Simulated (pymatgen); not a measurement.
# What a change of the lattice constants does to the lines of Sc₇C₂Cl₁₀

Sc₇C₂Cl₁₀, monoclinic, space group C2/m (No. 12), a = 18.813 Å, b = 3.509 Å, c = 11.925 Å and β = 100.0° (computed by DFT). Kinematic patterns for Mo Kα radiation (0.7107 Å), computed for this cell and for copies with all axes scaled by +1.0 % and +2.0 %.

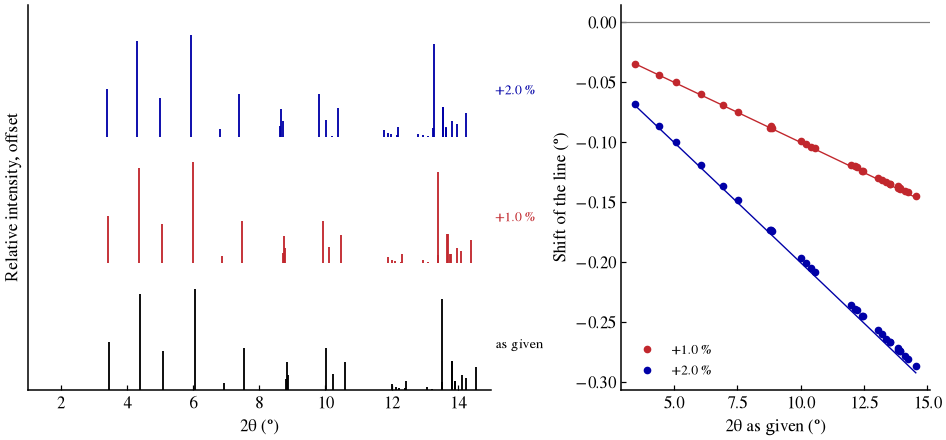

When every axis grows by 2.0 %, (001) at 3.47° moves by −0.07° and (312̄) at 14.54° by −0.29°. Differentiating Bragg's law gives Δ(2θ) = −2 tan θ · Δd/d (the curves on the right), so the same strain shifts lines at high angles most. That's why lattice constants are best taken from them. The structure is taken as given: this run doesn't tell whether it is the form that the compound takes at room conditions.

Run times and hardware (pymatgen, X-ray powder pattern, Sc7C2Cl10): 3 runs, 1.2 to 1.3 s each, on 1 thread of Arm Neoverse V2, shared host.
